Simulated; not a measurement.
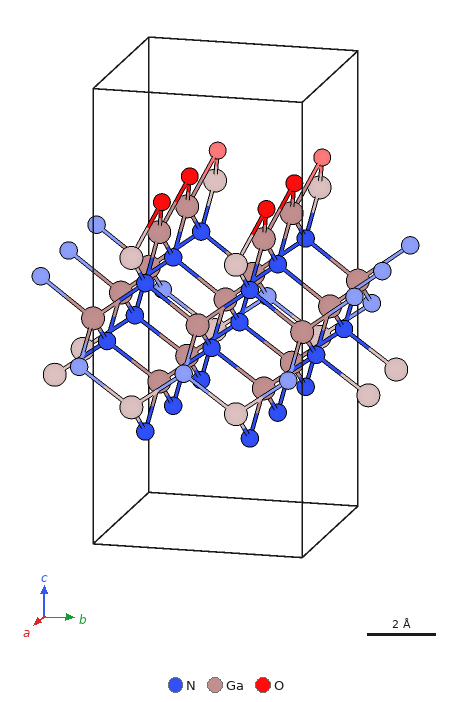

The input geometry (ball-and-stick view of the 2 × 2 repeat of the cell, with the vacuum cut short, seen slightly off an axis; neighbours outside the cell are drawn fainter).

## Geometry relaxation of Ga3N3O (part 1 of 4)

- system: Ga3N3O (slab, 7 atoms in the cell)
- method: DFT PBE, scalar-relativistic, plane waves, PAW, PAW set soft_1, spin-polarised

The structure derives from a Materials Project entry. The input holds or restrains some coordinates. Figures and captions count atoms from 1; the log counts them from 0 in places.

Output:
```
Engine: dft, x86_64-unknown-linux-gnu
Pseudopotentials: kind: paw
Pseudopotential: N, paw, valence charge 5, recommended cutoff 420 eV (normal), [file]
Pseudopotential: Ga, paw, valence charge 13, recommended cutoff 420 eV (normal), [file]
Pseudopotential: O, paw, valence charge 6, recommended cutoff 420 eV (normal), [file]
Functional definition: PBE
  parameter kappa = 0.804
  parameter beta = 0.06672455060314922
  exchange = pbe_x(kappa = kappa, mu = beta*pi^2/3)
  correlation = pbe_c(beta = beta)
Crystal: 7 atoms, lattice volume = 219.538 Å³
Basis set: ecut = 420 eV, 4303 PW (Γ), exchange–correlation on 48×48×288 points (8 copies of the dense FFT grid, shifted against one another)
Bands: 38, of which v1, the nominal top of the filled ones, is band 30 counted from 1 (29 counted from 0)
Symmetry: 1 space group operations
k-points: 34 of 64 (time reversal used)
Non-local potential: N, projectors of the file, l = 0: 2, l = 1: 2, l = 2: 1
Non-local potential: Ga, projectors of the file, l = 0: 2, l = 1: 2, l = 2: 3, l = 3: 1
Non-local potential: O, projectors of the file, l = 0: 2, l = 1: 2, l = 2: 1
PAW form: soft (Blöchl's): semilocal exchange-correlation on the pseudo side does not see the compensation charge
PAW one-centre angular grid: N, 110 points (default); XC on 64 Gauss nodes
PAW one-centre angular grid: Ga, 590 points (default); XC on 64 Gauss nodes
PAW one-centre angular grid: O, 110 points (default); XC on 64 Gauss nodes
Initial density: superposition of atomic densities (neutral atoms: chi_scale 0, normalization atom)
Starting moments: Σ|m| = 2 μB on 1 of 7 sites
Initial wavefunctions: pseudopotential atomic-orbital guess
Functional: x = pbe(κ = 0.804, μ = 0.2195149727645171), c = pbe(β = 0.06672455060314922)
```

The PBE relaxation behind this (7 atoms in its input) needed 74 s on 2 threads of Intel Xeon 6975P-C (Granite Rapids), with a peak memory of 0.77 GiB. Launch command: `dft run input.yaml --threads 2 --pin off --max-ram 6144MiB --backend cpu --events-out ev --progress --plain --runs-dir out`. The host was shared, and the program was a development build.
